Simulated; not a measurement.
# CH$_{4}$SSe: single-point calculation

CH$_{4}$SSe, computed with RKS PBE-D4/def2-TZVPP.

The geometry comes from this level: PBE0-D4/def2-TZVP.

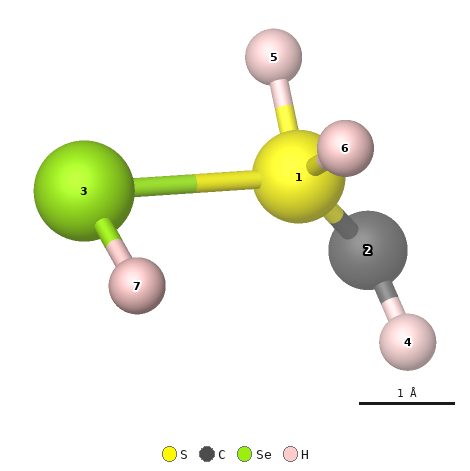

Figure 1. The structure (ball-and-stick view, seen at a tilt; atoms are numbered from 1 in the order of the input). Bond lengths as drawn: C–H 1.09 Å, C–S 1.57 Å, H–S 1.34 to 1.38 Å, H–Se 1.47 Å and S–Se 2.52 Å.

### The input
```yaml
crystal:
  periodic: [false, false, false]
  atoms:
    - {symbol: S, position_ang: [-0.306193, 0.150475, 0.451387]}
    - {symbol: C, position_ang: [-1.799039, -0.084681, 0.037908]}
    - {symbol: Se, position_ang: [1.861576, -1.074017, 0.083793]}
    - {symbol: H, position_ang: [-2.051038, 0.179637, -0.988073]}
    - {symbol: H, position_ang: [-0.168337, 0.015670, 1.779085]}
    - {symbol: H, position_ang: [0.431666, 1.311591, 0.309715]}
    - {symbol: H, position_ang: [2.016388, -0.346798, -1.182902]}
basis:
  gaussian: {orbitals: def2-TZVPP}
hamiltonian: {xc: pbe, dispersion: d4}
```

Command:
```bash
dft run in.yaml --threads 2 --pin off --events-out ev --progress --plain --max-ram 4352MiB
```

### What the program printed
```
Functional definition: PBE
  name "PBE"
  cite "Perdew, Burke & Ernzerhof, Phys. Rev. Lett. 77, 3865 (1996) doi:10.1103/PhysRevLett.77.3865"
  parent pbe
  parameter kappa = 0.804
  parameter beta = 0.06672455060314922
  exchange = pbe_x(kappa = kappa, mu = beta*pi^2/3)
  correlation = pbe_c(beta = beta)
1087 factors; their error is unknown
mean field evaluation 1: about -77253.0156 eV, gradient 7.5e1 eV
mean field evaluation 2: about -77151.8425 eV, gradient 1.5e2 eV
mean field evaluation 4: about -77263.5935 eV, gradient 3.3e1 eV
mean field evaluation 8: about -77267.2633 eV, gradient 1.6e-1 eV
mean field evaluation 16: about -77267.2271 eV, gradient 6.9e-4 eV
mean field -77267.22708937 eV, -2839.5182219267 hartree, gradient 3.5e-5 eV, S^2 0.000000; 0 other end points of the search recorded, 0 dependent functions left out
reference -77267.22712702 eV, -2839.5182233104 hartree; 30, 30 occupied and 147, 147 virtual orbitals, 1087 factors
Total energy: -77267.37720037 eV, -2839.5237384044 hartree
```

### Key numbers

| quantity | value |
| --- | --- |
| outcome | converged |
| total energy | −77267.3772 eV |
| mean-field energy | −77267.2271 eV |
| dispersion energy | −0.1501 eV |
| SCF solution under orbital rotations | stable |
| hardware | 2 threads of Arm Neoverse V1, 95 GiB of memory available, shared host |
| wall time | 2.5 s (CPU time 4.6 s) |
| peak memory | 0.19 GiB |
